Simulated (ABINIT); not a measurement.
# Bands of CsH along high-symmetry lines

CsH (space group Fm3̄m, No. 225), with a = 6.376 Å. These bands were taken from an LDA calculation by ABINIT (a plane-wave cutoff of 844 eV). Dots are the computed points. Zero is the top of the valence band.

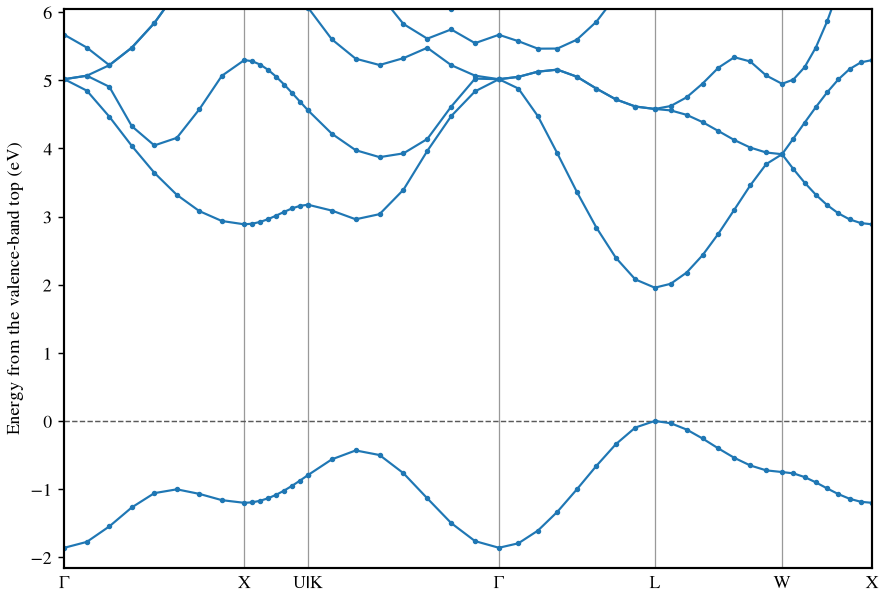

Both band edges lie at L on this path. The gap is 1.96 eV and direct on this path, to within 0.01 eV. The uppermost valence band stands alone and spans 1.9 eV. Gaps from LDA tend to fall short of measured ones, often by a third or more. The run leaves out spin–orbit coupling, which splits some of these bands by up to a few tenths of an eV.

| point | highest filled (eV) | lowest empty (eV) | difference (eV) |
| --- | --- | --- | --- |
| Γ | −1.86 | 5.02 | 6.88 |
| X | −1.20 | 2.89 | 4.09 |
| U | −0.79 | 3.17 | 3.97 |
| K | −0.79 | 3.17 | 3.97 |
| L | 0.00 | 1.96 | 1.96 |
| W | −0.75 | 3.92 | 4.67 |

Wall times in the study that this comes from, which may hold more runs than are used here (ABINIT, LDA, CsH, 2 atoms, cutoff 31 Ha), all on 4 MPI ranks of Arm Neoverse N1, shared host:

| run | k-mesh | wall time |
| --- | --- | --- |
| SCF | 6×6×6 | 12 s |
| bands | – | 25 s |

Each time is that of one step. Some steps read the files of earlier runs, which need not all be listed here.
